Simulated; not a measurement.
# How the atoms sit in Al₂S₃O₁₂

Al₂S₃O₁₂ (space group R3̄, No. 148), a = 8.058 Å and c = 21.562 Å. The picture shows the structure after relaxing cell and atoms with PBEsol.

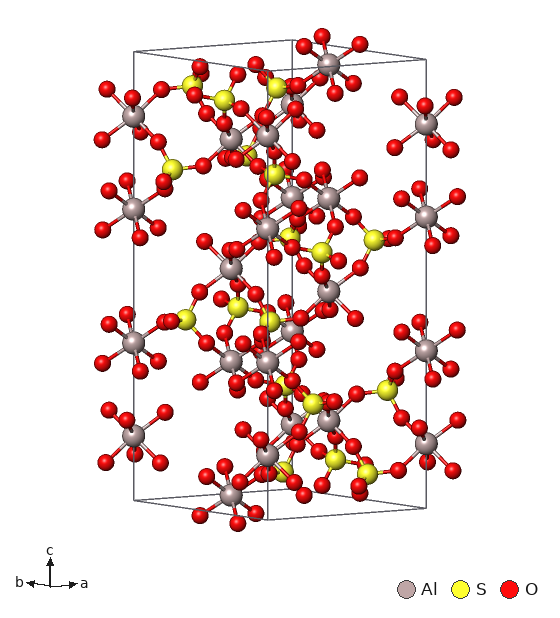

Thin lines mark the conventional cell. Atoms beyond the cell are drawn where they complete the neighbours of those inside.

Around each Al lie six O, at the corners of a distorted octahedron, 1.88–1.89 Å away. Each S has four O neighbours, 1.47–1.48 Å away, at the corners of a tetrahedron. No two AlO₆ octahedra have an atom in common. No two SO₄ tetrahedra have an atom in common. Each O is bound to one Al and one S. The bonds link all atoms into one three-dimensional net.

The conventional cell holds 6 formula units in 1212.4 Å³, which makes a density of 2.81 g/cm³. Whether Al₂S₃O₁₂ takes this structure at room conditions isn't tested here.

Measured cost: 2.7 min on 4 threads of Arm Neoverse V1, shared host (cell relaxation, PBEsol, Al2S3O12, 34 atoms, k-mesh 4×4×4, cutoff 420 eV).
